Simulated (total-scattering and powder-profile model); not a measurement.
# The size of a SrLiAlF₆ particle from small-angle scattering

A sphere 2.4 nm across, with 587 atoms, was cut from crystalline SrLiAlF₆, and its scattering of X-rays was summed over all pairs of atoms. It lies in vacuum.

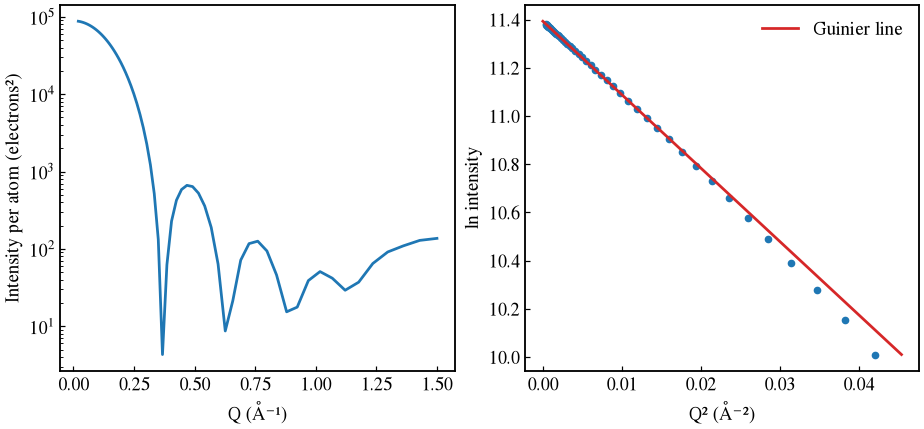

At small Q the intensity follows exp(−Q²R_g²/3). The slope of ln I against Q² is −30.4 Å², so R_g = √(3 × 30.4) = 9.5 Å; the atoms' positions give 9.4 Å. For a smooth sphere R_g = √(3/5) R, 9.3 Å for the radius of 12 Å. The first minimum, at 0.37 Å⁻¹, tells the size too: a sphere has it where QR = 4.49, so R = 12.2 Å. The structure is taken as given: this run doesn't tell whether it is the form that the compound takes at room conditions.

Unless a measurement is named, the values are calculated.
